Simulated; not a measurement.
# Vibrational spectrum of crystalline Rb

Rb (space group Im3̄m, No. 229); a = 5.677 Å. Frequencies computed with PBE by density-functional perturbation theory on 4 × 4 × 4 wavevectors (a plane-wave cutoff of 544 eV and 8 × 8 × 8 k-points).

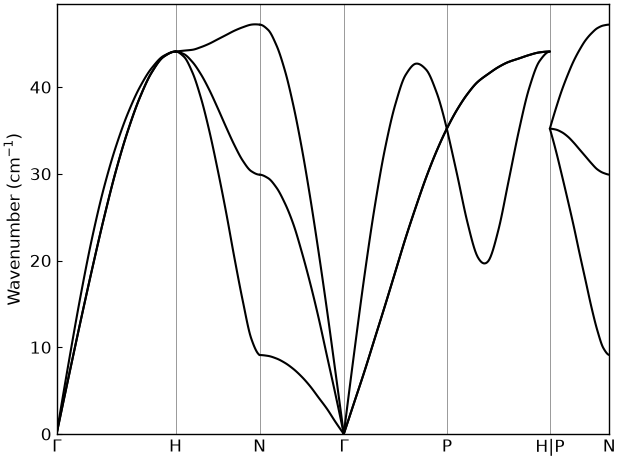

One atom in the primitive cell leaves just the three acoustic branches. The top of the dispersion is 47.2 cm⁻¹, reached at N. Along Γ–P, for example, the two lowest branches coincide: they are the transverse acoustic pair, which reaches 35.2 cm⁻¹ at P. The slopes of the acoustic branches next to Γ give speeds of sound towards H of 1.1 km/s for the two transverse waves and 1.4 km/s for the longitudinal one.

Run time: 6.9 min on 4 threads of Arm Neoverse N1, shared host (DFPT phonons and electron-phonon coupling, PBE, Rb, 1 atom, k-mesh 8×8×8, cutoff 544.2 eV, q-mesh 4×4×4).
